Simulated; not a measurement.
# MoSe₂: density of states by element and shell

MoSe₂, trigonal, space group R3m (No. 160), with a = 3.292 Å and c = 19.392 Å. Computed with LDA (a plane-wave cutoff of 420 eV and 10 × 10 × 10 k-points); the density of states was taken on 14 × 14 × 14 k-points. Zero is the top of the valence band. Much of the empty weight without a curve is what the projection leaves unassigned; the run counts them as Mo 5p, though other empty shells have a part in them.

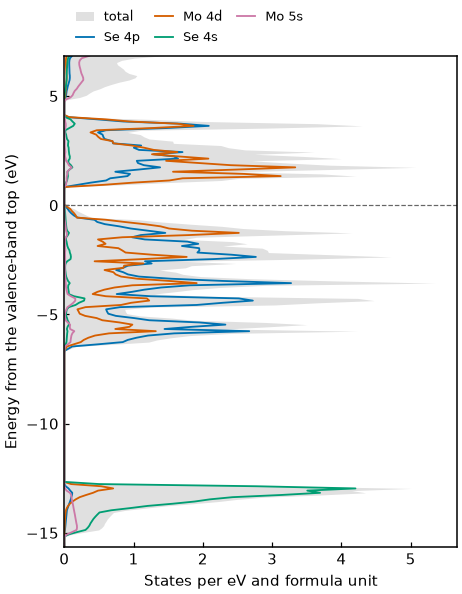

## Read from the plot

1. Which shell gives the states between −15.1 and −12.8 eV, and how many electrons per formula unit do they hold?
2. Where in the plot is the highest peak of filled states, and what makes it?
3. Which shell makes up most of the top of the valence band?

## Answers

1. Mostly Se 4s (81 %); 4 electrons.
2. Near −3.6 eV; mainly Se 4p (60 %) with Mo 4d (36 %).
3. A mix of Mo 4d (60 %) and Se 4p (36 %), counted over the uppermost 1 eV.

LDA as a rule gives too small a gap. This is not the usual form of MoSe₂, which has the space group P6₃/mmc.

Run time: 14 s on 4 threads of Arm Neoverse V2, shared host (SCF, fields at the nuclei and DOS, LDA, MoSe2, 3 atoms, k-mesh 10×10×10, cutoff 420 eV, dense mesh 14×14×14).
